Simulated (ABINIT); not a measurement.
# W: phonon dispersion

Tungsten (W) in the cubic space group Im3̄m; a = 3.184 Å. Frequencies computed with PBE in ABINIT from force constants that density-functional perturbation theory gave on 4 × 4 × 4 wavevectors, at the computed lattice constants.

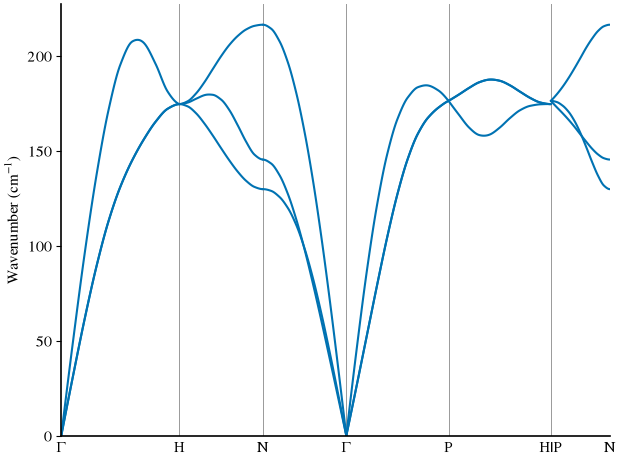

**Which of the acoustic branches coincide along a line from Γ?** Along Γ–H, for example, the two lowest branches coincide: they are the transverse acoustic pair, which reaches 175 cm⁻¹ at H.

**What is the highest frequency on the path, in cm⁻¹ and in meV?** 216 cm⁻¹, which is 26.8 meV.

**What do the slopes of the acoustic branches at Γ tell?** The slopes of the acoustic branches next to Γ give speeds of sound towards H of 3.0 km/s for the two transverse waves and 4.8 km/s for the longitudinal one.

**How many atoms does the primitive cell hold, judging by the number of branches?** One: there are 3 branches, three for each atom.

Wall times in the study that this comes from, which may hold more runs than are used here (ABINIT, PBE, W, 1 atom, k-mesh 16×16×16, cutoff 31 Ha), on shared hosts:

| run | q-mesh | hardware | wall time |
| --- | --- | --- | --- |
| single point | – | 16 MPI ranks of Arm Neoverse V2 | 5.5 s |
| phonons by linear response | 4×4×4 | 16 MPI ranks of Arm Neoverse V2 | 14 min |
| phonon dispersion | 4×4×4 | 1 thread of Arm Neoverse V2 | 0.56 s |

Each time is that of one step. Some steps read the files of earlier runs, which need not all be listed here.
